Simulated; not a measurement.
# AlNH (quartet): wave-function methods side by side at scale of all distances = 1.494, 6-31G

Aim: climb from Hartree-Fock through coupled cluster and multireference methods for AlNH (quartet) at one geometry and basis, and see what each rung misses.

Computed with an electronic-structure code, Gaussian basis. Level: 6-31G, core rule «outside noble gas», up to 6 orbitals frozen.

To be run: UHF; CCSD(T) on ROHF; CCSD(T) on UHF; BCCD(T) on ROHF; CISD; CCSDT(Q) on ROHF; CCSDT(Q) on UHF; CCSDTQ on ROHF; CASSCF and MRCISD+Q, 5 electrons in 5 orbitals; CASSCF and NEVPT2, 5 electrons in 5 orbitals; CASSCF and MRCISD+Q, 9 electrons in 9 orbitals; CASSCF and NEVPT2, 9 electrons in 9 orbitals; Full CI.

19 further runs of the same task are left out: 3 for a known fault of the program, 11 that didn't finish, 5 set aside as unsound or not needed.

### 1 The geometry

The geometry derives from a PBE0/def2-TZVP stationary point (not a proven minimum). All distances are scaled together.

3 atoms, charge 0, spin multiplicity 4.

Atoms are counted from 1 here; the program's logs count them from 0.

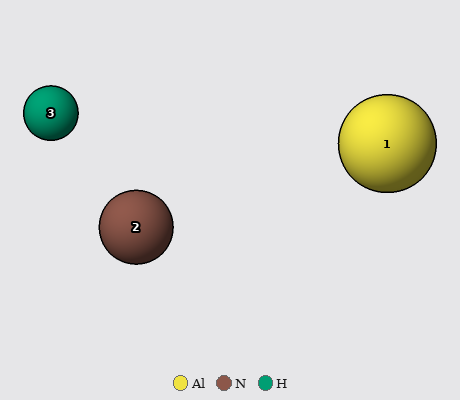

The structure; aluminium yellow, nitrogen brown, hydrogen teal; atoms are numbered from 1 in the order of the file.

In the tables R marks a restricted open-shell determinant and U an unrestricted one; 'pair' is the active space of 5 electrons in 5 orbitals; 'valence' is the active space of 9 electrons in 9 orbitals; energies count from the table's Hartree-Fock row.

### 2 UHF

in.yaml

```yaml
crystal:
  periodic: [false, false, false]
  atoms:
    - {symbol: Al, position_ang: [0.000000, -0.047639, 1.030781]}
    - {symbol: N, position_ang: [0.000000, 0.180586, -1.812075]}
    - {symbol: H, position_ang: [0.000000, -1.234229, -2.411718]}
basis:
  gaussian: {orbitals: 6-31G}
magnetization: {spin_polarized: true, initial_magnetization: 3}
hamiltonian: {xc: hf}
output: {orbitals: {seedname: orbitals}}
```

Started as:

```console
$ dft run in.yaml --threads 1 --pin off --events-out ev --progress --plain --max-ram 2393MiB
```

The program printed:

```text
Functional definition: HF
  name "HF"
  cite "Fock, Z. Phys. 61, 126 (1930) doi:10.1007/BF01340294"
  parent pbe
  exchange = exact_x
  correlation = 0
302 factors; integrals over basis functions are off by at most 2.6e-4 eV
mean field evaluation 1: about -8070.9151 eV, gradient 1.1e1 eV
mean field evaluation 2: about -8070.9644 eV, gradient 1.1e1 eV
mean field evaluation 4: about -8072.7841 eV, gradient 2.1e0 eV
mean field evaluation 8: about -8073.5019 eV, gradient 1.6e0 eV
mean field evaluation 16: about -8074.7836 eV, gradient 1.2e-1 eV
mean field evaluation 32: about -8073.7339 eV, gradient 3.5e0 eV
mean field evaluation 64: about -8074.7835 eV, gradient 1.7e-3 eV
mean field evaluation 96: about -8074.7658 eV, gradient 4.3e-1 eV
mean field evaluation 128: about -8074.7926 eV, gradient 3.4e-1 eV
mean field evaluation 160: about -8057.8864 eV, gradient 1.4e1 eV
mean field evaluation 192: about -8074.7269 eV, gradient 1.2e0 eV
mean field evaluation 224: about -8072.5110 eV, gradient 1.3e0 eV
mean field evaluation 256: about -8065.3624 eV, gradient 1.6e1 eV
mean field -8074.78411625 eV, -296.7428429868 hartree, gradient 3.7e-6 eV, S^2 4.245730; 7 other end points of the search recorded, 0 dependent functions left out
reference -8074.78411625 eV, -296.7428429868 hartree; 12, 9 occupied and 12, 15 virtual orbitals, 302 factors
Total energy: -8074.78411625 eV, -296.7428429868 hartree
```

Run time: 0.48 s. Hardware: 1 thread of Arm Neoverse V2, shared host.

From the report: ⟨S²⟩ of the determinant 4.246 (pure quartet: 3.75).

### 3 CCSD(T) on ROHF

in.yaml: that of step 2 with these lines changed.

```diff
@@ -8,4 +8,3 @@
   gaussian: {orbitals: 6-31G}
-magnetization: {spin_polarized: true, initial_magnetization: 3}
-hamiltonian: {xc: hf}
-output: {orbitals: {seedname: orbitals}}
+magnetization: {spin_polarized: false, initial_magnetization: 3}
+correlation: {method: ccsd_t, electrons: outside_noble_gas}
```

Same command.

The program printed, cut to the lines that bear on the results:

```text
Functional definition: HF
  name "HF"
  cite "Fock, Z. Phys. 61, 126 (1930) doi:10.1007/BF01340294"
  parent pbe
[...]
302 factors; integrals over basis functions are off by at most 2.6e-4 eV
[...]
mean field -8073.98753264 eV, -296.7135690791 hartree, gradient 7.5e-6 eV, S^2 3.750000; 18 other end points of the search recorded, 0 dependent functions left out
[...]
determinant -8073.98753264 eV, -296.7135690791 hartree, with singles and doubles -8077.61131363 eV, -296.8467405742 hartree
determinant -8073.98669463 eV, -296.7135382829 hartree, with singles and doubles -8077.60396838 eV, -296.8464706414 hartree
determinant -8073.41245934 eV, -296.6924355252 hartree, with singles and doubles -8077.02916983 eV, -296.8253471843 hartree
determinant -8071.48950748 eV, -296.6217683479 hartree, with singles and doubles -8075.06084932 eV, -296.7530127396 hartree
[...]
determinant -8070.89871550 eV, -296.6000571431 hartree, with singles and doubles -8074.54920505 eV, -296.7342101597 hartree
determinant -8070.87405718 eV, -296.5991509665 hartree, with singles and doubles -8073.84735896 eV, -296.7084177915 hartree
determinant -8073.98753264 eV, -296.7135690791 hartree, with singles and doubles -8077.61750387 eV, -296.8469680615 hartree
determinant -8073.98669463 eV, -296.7135382829 hartree, with singles and doubles -8077.61043343 eV, -296.8467082277 hartree
6 core orbitals not correlated: weight in the atoms' cores, before any rotation towards them, 1.000 or more for the frozen orbitals, at most 0.000 for the correlated occupied ones
reference -8073.98753264 eV, -296.7135690791 hartree; 6, 3 occupied and 12, 15 virtual orbitals, 302 factors
second order -2.50268692 eV of doubles, -0.06353392 eV of singles
cycle   1  -3.62997267 eV  change   -1.4e-6 eV  update   5.4e-6
perturbative correction -0.05652379 eV, -0.0020772109 hartree
Total energy: -8077.67402910 eV, -296.8490453254 hartree
```

It took 1.8 s on 1 thread of Arm Neoverse V2, shared host.

From the report: correlation -3.6865 eV; T1 0.040; largest double amplitude 0.15.

### 4 CCSD(T) on UHF

in.yaml: that of step 3 with these lines changed.

```diff
@@ -8,3 +8,3 @@
   gaussian: {orbitals: 6-31G}
-magnetization: {spin_polarized: false, initial_magnetization: 3}
+magnetization: {spin_polarized: true, initial_magnetization: 3}
 correlation: {method: ccsd_t, electrons: outside_noble_gas}
```

Same command.

The program printed, cut to the lines that bear on the results:

```text
Functional definition: HF
  name "HF"
  cite "Fock, Z. Phys. 61, 126 (1930) doi:10.1007/BF01340294"
  parent pbe
[...]
302 factors; integrals over basis functions are off by at most 2.6e-4 eV
[...]
mean field -8074.78411625 eV, -296.7428429868 hartree, gradient 3.3e-6 eV, S^2 4.245730; 21 other end points of the search recorded, 0 dependent functions left out
determinant -8074.78411625 eV, -296.7428429868 hartree, with singles and doubles -8077.59169932 eV, -296.8460197619 hartree
determinant -8074.78327178 eV, -296.7428119532 hartree, with singles and doubles -8077.58666149 eV, -296.8458346249 hartree
determinant -8074.12500213 eV, -296.7186209897 hartree, with singles and doubles -8077.00202272 eV, -296.8243495462 hartree
determinant -8072.70679584 eV, -296.6665028700 hartree, with singles and doubles -8075.35992958 eV, -296.7640037363 hartree
[...]
determinant -8072.51973936 eV, -296.6596286712 hartree, with singles and doubles -8075.44487011 eV, -296.7671252434 hartree
determinant -8071.68267888 eV, -296.6288672657 hartree, with singles and doubles -8075.13528831 eV, -296.7557483220 hartree
determinant -8074.78411625 eV, -296.7428429868 hartree, with singles and doubles -8077.62109373 eV, -296.8470999863 hartree
determinant -8074.78327178 eV, -296.7428119532 hartree, with singles and doubles -8077.61484453 eV, -296.8468703324 hartree
6 core orbitals not correlated: weight in the atoms' cores, before any rotation towards them, 1.000 or more for the frozen orbitals, at most 0.000 for the correlated occupied ones
reference -8074.78411625 eV, -296.7428429868 hartree; 6, 3 occupied and 12, 15 virtual orbitals, 302 factors
second order -1.67582743 eV of doubles, -0.00000000 eV of singles
cycle   1  -2.83697854 eV  change   -1.1e-6 eV  update   2.1e-6
perturbative correction -0.04827284 eV, -0.0017739943 hartree
Total energy: -8077.66936763 eV, -296.8488740196 hartree
```

It took 2.3 s on 1 thread of Arm Neoverse V2, shared host.

From the report: ⟨S²⟩ of the determinant 4.246 (pure quartet: 3.75); correlation -2.8853 eV; T1 0.068; largest double amplitude 0.15.

### 5 BCCD(T) on ROHF

in.yaml: that of step 4 with these lines changed.

```diff
@@ -8,3 +8,3 @@
   gaussian: {orbitals: 6-31G}
-magnetization: {spin_polarized: true, initial_magnetization: 3}
-correlation: {method: ccsd_t, electrons: outside_noble_gas}
+magnetization: {spin_polarized: false, initial_magnetization: 3}
+correlation: {method: bccd_t, electrons: outside_noble_gas}
```

Same command.

The program printed, cut to the lines that bear on the results:

```text
Functional definition: HF
  name "HF"
  cite "Fock, Z. Phys. 61, 126 (1930) doi:10.1007/BF01340294"
  parent pbe
[...]
302 factors; integrals over basis functions are off by at most 2.6e-4 eV
[...]
mean field -8073.98753264 eV, -296.7135690791 hartree, gradient 7.5e-6 eV, S^2 3.750000; 18 other end points of the search recorded, 0 dependent functions left out
[...]
determinant -8073.98753264 eV, -296.7135690791 hartree, with singles and doubles -8077.61131363 eV, -296.8467405742 hartree
determinant -8073.98669463 eV, -296.7135382829 hartree, with singles and doubles -8077.60396838 eV, -296.8464706414 hartree
determinant -8073.41245934 eV, -296.6924355252 hartree, with singles and doubles -8077.02916983 eV, -296.8253471843 hartree
determinant -8071.48950748 eV, -296.6217683479 hartree, with singles and doubles -8075.06084932 eV, -296.7530127396 hartree
[...]
determinant -8070.87405718 eV, -296.5991509665 hartree, with singles and doubles -8073.84735896 eV, -296.7084177915 hartree
determinant -8073.98753264 eV, -296.7135690791 hartree, with singles and doubles -8077.61750387 eV, -296.8469680615 hartree
determinant -8073.98669463 eV, -296.7135382829 hartree, with singles and doubles -8077.61043343 eV, -296.8467082277 hartree
6 core orbitals not correlated: weight in the atoms' cores, before any rotation towards them, 1.000 or more for the frozen orbitals, at most 0.000 for the correlated occupied ones
reference -8073.98753264 eV, -296.7135690791 hartree; 6, 3 occupied and 12, 15 virtual orbitals, 302 factors
second order -2.50268692 eV of doubles, -0.06353392 eV of singles
cycle   1  -3.63617895 eV  change   -6.2e-3 eV  update   1.1e-2
[...]
cycle  15  -3.62476103 eV  change   -1.9e-6 eV  update   7.2e-6
perturbative correction -0.05981241 eV, -0.0021980656 hartree
Total energy: -8077.67210608 eV, -296.8489746557 hartree
```

Wall time 2 s (1 thread of Arm Neoverse V2, shared host).

From the report: correlation -3.6846 eV; largest double amplitude 0.15.

### 6 CISD

in.yaml: that of step 5 with these lines changed.

```diff
@@ -9,2 +9,2 @@
 magnetization: {spin_polarized: false, initial_magnetization: 3}
-correlation: {method: bccd_t, electrons: outside_noble_gas}
+correlation: {active_space: {ras: {orbitals: [3, 3, 12], electrons: 9, max_holes: 2, max_particles: 2}, fixed_orbitals: true}}
```

The command is unchanged.

The program printed, cut to the lines that bear on the results:

```text
Functional definition: HF
  name "HF"
  cite "Fock, Z. Phys. 61, 126 (1930) doi:10.1007/BF01340294"
  parent pbe
[...]
302 factors; integrals over basis functions are off by at most 2.6e-4 eV
[...]
mean field -8073.98753264 eV, -296.7135690791 hartree, gradient 7.5e-6 eV, S^2 3.750000; 11 other end points of the search recorded, 0 dependent functions left out
reference -8073.98753264 eV, -296.7135690791 hartree; 12, 9 occupied and 12, 15 virtual orbitals, 302 factors
state -8077.36105977 eV, -296.8375439144 hartree
Total energy: -8077.36105977 eV, -296.8375439144 hartree
```

Wall time 0.84 s (1 thread of Arm Neoverse V2, shared host).

From the report: 9,322 determinants.

### 7 CCSDT(Q) on ROHF

in.yaml: that of step 6 with these lines changed.

```diff
@@ -9,2 +9,2 @@
 magnetization: {spin_polarized: false, initial_magnetization: 3}
-correlation: {active_space: {ras: {orbitals: [3, 3, 12], electrons: 9, max_holes: 2, max_particles: 2}, fixed_orbitals: true}}
+correlation: {method: ccsdt_q, electrons: outside_noble_gas}
```

Same command.

The program printed, cut to the lines that bear on the results:

```text
Functional definition: HF
  name "HF"
  cite "Fock, Z. Phys. 61, 126 (1930) doi:10.1007/BF01340294"
  parent pbe
[...]
509 factors; integrals over basis functions are off by at most 6.7e-8 eV
[...]
mean field -8073.98763891 eV, -296.7135729845 hartree, gradient 7.9e-6 eV, S^2 3.750000; 18 other end points of the search recorded, 0 dependent functions left out
[...]
determinant -8073.98763891 eV, -296.7135729845 hartree, with singles and doubles -8077.61140346 eV, -296.8467438755 hartree
determinant -8073.98680318 eV, -296.7135422719 hartree, with singles and doubles -8077.60406110 eV, -296.8464740488 hartree
determinant -8073.41256422 eV, -296.6924393793 hartree, with singles and doubles -8077.02926329 eV, -296.8253506187 hartree
determinant -8071.48964319 eV, -296.6217733350 hartree, with singles and doubles -8075.06092913 eV, -296.7530156727 hartree
[...]
determinant -8070.87423110 eV, -296.5991573580 hartree, with singles and doubles -8073.84752867 eV, -296.7084240281 hartree
determinant -8073.98763891 eV, -296.7135729845 hartree, with singles and doubles -8077.61759347 eV, -296.8469713543 hartree
determinant -8073.98680318 eV, -296.7135422719 hartree, with singles and doubles -8077.61052648 eV, -296.8467116472 hartree
[...]
6 core orbitals not correlated: weight in the atoms' cores, before any rotation towards them, 1.000 or more for the frozen orbitals, at most 0.000 for the correlated occupied ones
reference -8073.98763891 eV, -296.7135729845 hartree; 6, 3 occupied and 12, 15 virtual orbitals, 509 factors
second order -2.50271305 eV of doubles, -0.06353120 eV of singles
cycle   1  -3.12646824 eV  change   -5.6e-1 eV  update   9.2e-2
[...]
cycle  27  -3.70118820 eV  change   -6.1e-7 eV  update   9.1e-7
perturbative correction -0.00664331 eV, -0.0002441371 hartree
Total energy: -8077.69547041 eV, -296.8498332790 hartree
```

Wall time 4.5 s (1 thread of Arm Neoverse V2, shared host).

From the report: correlation -3.7078 eV; T1 0.039; largest double amplitude 0.15.

### 8 CCSDT(Q) on UHF

in.yaml: that of step 7 with these lines changed.

```diff
@@ -8,3 +8,3 @@
   gaussian: {orbitals: 6-31G}
-magnetization: {spin_polarized: false, initial_magnetization: 3}
+magnetization: {spin_polarized: true, initial_magnetization: 3}
 correlation: {method: ccsdt_q, electrons: outside_noble_gas}
```

Launched as before.

The program printed, cut to the lines that bear on the results:

```text
Functional definition: HF
  name "HF"
  cite "Fock, Z. Phys. 61, 126 (1930) doi:10.1007/BF01340294"
  parent pbe
[...]
509 factors; integrals over basis functions are off by at most 6.7e-8 eV
[...]
mean field -8074.78421231 eV, -296.7428465171 hartree, gradient 3.2e-6 eV, S^2 4.245731; 21 other end points of the search recorded, 0 dependent functions left out
determinant -8074.78421231 eV, -296.7428465171 hartree, with singles and doubles -8077.59178616 eV, -296.8460229529 hartree
determinant -8074.78337310 eV, -296.7428156765 hartree, with singles and doubles -8077.58675122 eV, -296.8458379225 hartree
determinant -8074.12509902 eV, -296.7186245505 hartree, with singles and doubles -8077.00211160 eV, -296.8243528128 hartree
determinant -8072.70696390 eV, -296.6665090459 hartree, with singles and doubles -8075.36008884 eV, -296.7640095894 hartree
[...]
determinant -8071.68281358 eV, -296.6288722161 hartree, with singles and doubles -8075.13529329 eV, -296.7557485051 hartree
determinant -8074.78421231 eV, -296.7428465171 hartree, with singles and doubles -8077.62118370 eV, -296.8471032928 hartree
determinant -8074.78337310 eV, -296.7428156765 hartree, with singles and doubles -8077.61493755 eV, -296.8468737509 hartree
6 core orbitals not correlated: weight in the atoms' cores, before any rotation towards them, 1.000 or more for the frozen orbitals, at most 0.000 for the correlated occupied ones
reference -8074.78421231 eV, -296.7428465171 hartree; 6, 3 occupied and 12, 15 virtual orbitals, 509 factors
second order -1.67583586 eV of doubles, -0.00000000 eV of singles
cycle   1  -2.10068346 eV  change   -4.2e-1 eV  update   8.3e-2
[...]
cycle  31  -2.90617628 eV  change    6.5e-7 eV  update   4.3e-7
perturbative correction -0.00525478 eV, -0.0001931096 hartree
Total energy: -8077.69564337 eV, -296.8498396352 hartree
```

Wall time 5 s (1 thread of Arm Neoverse V2, shared host).

From the report: ⟨S²⟩ of the determinant 4.246 (pure quartet: 3.75); correlation -2.9114 eV; T1 0.071; largest double amplitude 0.16.

### 9 CCSDTQ on ROHF

in.yaml: that of step 8 with these lines changed.

```diff
@@ -8,3 +8,3 @@
   gaussian: {orbitals: 6-31G}
-magnetization: {spin_polarized: true, initial_magnetization: 3}
-correlation: {method: ccsdt_q, electrons: outside_noble_gas}
+magnetization: {spin_polarized: false, initial_magnetization: 3}
+correlation: {method: ccsdtq, electrons: outside_noble_gas}
```

The command is unchanged.

The program printed, cut to the lines that bear on the results:

```text
Functional definition: HF
  name "HF"
  cite "Fock, Z. Phys. 61, 126 (1930) doi:10.1007/BF01340294"
  parent pbe
[...]
509 factors; integrals over basis functions are off by at most 6.7e-8 eV
[...]
mean field -8073.98763891 eV, -296.7135729845 hartree, gradient 7.9e-6 eV, S^2 3.750000; 18 other end points of the search recorded, 0 dependent functions left out
[...]
determinant -8073.98763891 eV, -296.7135729845 hartree, with singles and doubles -8077.61140346 eV, -296.8467438755 hartree
determinant -8073.98680318 eV, -296.7135422719 hartree, with singles and doubles -8077.60406110 eV, -296.8464740488 hartree
determinant -8073.41256422 eV, -296.6924393793 hartree, with singles and doubles -8077.02926329 eV, -296.8253506187 hartree
determinant -8071.48964319 eV, -296.6217733350 hartree, with singles and doubles -8075.06092913 eV, -296.7530156727 hartree
[...]
determinant -8070.89886530 eV, -296.6000626481 hartree, with singles and doubles -8074.54935950 eV, -296.7342158355 hartree
determinant -8070.87423110 eV, -296.5991573580 hartree, with singles and doubles -8073.84752867 eV, -296.7084240281 hartree
determinant -8073.98763891 eV, -296.7135729845 hartree, with singles and doubles -8077.61759347 eV, -296.8469713543 hartree
determinant -8073.98680318 eV, -296.7135422719 hartree, with singles and doubles -8077.61052648 eV, -296.8467116472 hartree
[...]
6 core orbitals not correlated: weight in the atoms' cores, before any rotation towards them, 1.000 or more for the frozen orbitals, at most 0.000 for the correlated occupied ones
reference -8073.98763891 eV, -296.7135729845 hartree; 6, 3 occupied and 12, 15 virtual orbitals, 509 factors
second order -2.50271305 eV of doubles, -0.06353120 eV of singles
cycle   1  -3.12646824 eV  change   -5.6e-1 eV  update   9.2e-2
[...]
cycle  33  -3.70863422 eV  change    5.0e-8 eV  update   8.9e-7
Total energy: -8077.69627313 eV, -296.8498627784 hartree
```

Wall time 40 s (1 thread of Arm Neoverse V2, shared host); peak memory 0.26 GiB.

From the report: correlation -3.7086 eV; T1 0.039; largest double amplitude 0.15.

### 10 CASSCF and MRCISD+Q, 5 electrons in 5 orbitals

in.yaml: that of step 9 with these lines changed.

```diff
@@ -9,2 +9,2 @@
 magnetization: {spin_polarized: false, initial_magnetization: 3}
-correlation: {method: ccsdtq, electrons: outside_noble_gas}
+correlation: {method: fic_mrcisd_q, electrons: outside_noble_gas, active_space: {window: {electrons: 5, orbitals: 5}}}
```

Launched as before.

The program printed, cut to the lines that bear on the results:

```text
Functional definition: HF
  name "HF"
  cite "Fock, Z. Phys. 61, 126 (1930) doi:10.1007/BF01340294"
  parent pbe
[...]
302 factors; integrals over basis functions are off by at most 2.6e-4 eV
[...]
mean field -8073.98753264 eV, -296.7135690791 hartree, gradient 7.5e-6 eV, S^2 3.750000; 11 other end points of the search recorded, 0 dependent functions left out
reference -8073.98753264 eV, -296.7135690791 hartree; 12, 9 occupied and 12, 15 virtual orbitals, 302 factors
state -8075.54888949 eV, -296.7709478853 hartree
contracted CI cycle   1: correlation 0.00000000 eV, 0.0000000000 hartree, residual 9.83e0 eV
contracted CI cycle   2: correlation -1.89600069 eV, -0.0696767402 hartree, residual 2.14e0 eV
contracted CI cycle   3: correlation -2.00083237 eV, -0.0735292334 hartree, residual 7.17e-1 eV
contracted CI cycle   4: correlation -2.01285814 eV, -0.0739711723 hartree, residual 2.74e-1 eV
[...]
contracted CI cycle   6: correlation -3.06402053 eV, -0.1126006778 hartree, residual 4.04e-2 eV
contracted CI cycle   7: correlation -3.06405859 eV, -0.1126020762 hartree, residual 1.27e-2 eV
contracted CI cycle   8: correlation -3.06406285 eV, -0.1126022330 hartree, residual 4.54e-3 eV
contracted CI cycle   9: correlation -3.06406338 eV, -0.1126022522 hartree, residual 1.75e-3 eV
contracted CI cycle  10: correlation -3.06406347 eV, -0.1126022555 hartree, residual 6.27e-4 eV
state -8074.34044366 eV, -296.7265383199 hartree; corrected -8077.76350099 eV, -296.8523333567 hartree
state -8074.34044366 eV, -296.7265383199 hartree; corrected -8077.76350099 eV, -296.8523333567 hartree
the orbitals are reached from a further start. From the first start the search ends at -8075.54888454 eV, -296.7709477033 hartree
WARN: the results are in doubt because another end's mean lies 1.208 eV lower, and its corrected mean 0.057 eV higher
Total energy: -8077.76350099 eV, -296.8523333567 hartree
In doubt: another end's mean lies 1.208 eV lower, and its corrected mean 0.057 eV higher
```

It took 1.6 s on 1 thread of Arm Neoverse V2, shared host.

From the report: 13 determinants; active occupations 1.95, 1.00, 1.00, 1.00, 0.05. Mind the lines of doubt at the end of the log.

(Continued in part 2 of 2.)
